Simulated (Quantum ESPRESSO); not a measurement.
# The band structure of MoS₂

MoS₂ (space group P6₃/mmc, No. 194), a = 3.169 Å and c = 12.324 Å. The plot shows bands computed with PBE in Quantum ESPRESSO (a plane-wave cutoff of 980 eV). Dots are the computed points. Zero is the top of the valence band.

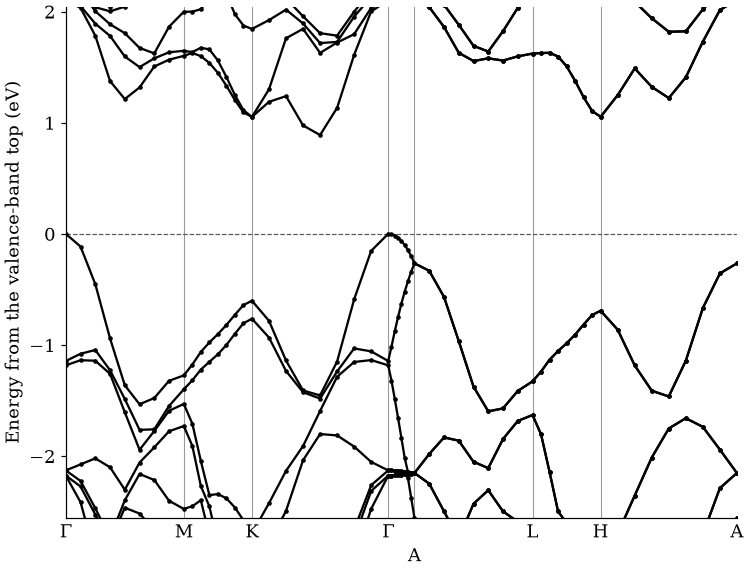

On the lines shown, the highest filled state is at Γ, the lowest empty one between Γ and K (about 50 % of the way from Γ). The gap between them is 0.89 eV and indirect; the smallest vertical gap is 1.65 eV, at K. PBE as a rule gives too small a gap, so the measured one is probably larger. Spin–orbit coupling isn't included.

| point | highest filled (eV) | lowest empty (eV) | difference (eV) |
| --- | --- | --- | --- |
| Γ | 0.00 | 2.10 | 2.10 |
| M | −1.27 | 1.60 | 2.88 |
| K | −0.60 | 1.05 | 1.65 |
| A | −0.27 | 2.10 | 2.37 |
| L | −1.33 | 1.62 | 2.95 |
| H | −0.69 | 1.05 | 1.75 |

Some of these levels lie outside the frame of the plot.

Wall times in the study that this comes from, which may hold more runs than are used here (Quantum ESPRESSO's pw.x, PBE, MoS2, 6 atoms, cutoff 72 Ry), all on 4 MPI ranks of Arm Neoverse V1, shared host:

| run | k-mesh | wall time |
| --- | --- | --- |
| SCF | 6×6×2 | 27 s |
| bands at fixed density | – | 35 s |

Each time is that of one step. Some steps read the files of earlier runs, which need not all be listed here.

[This study's Quantum ESPRESSO runs used version 7.5.]
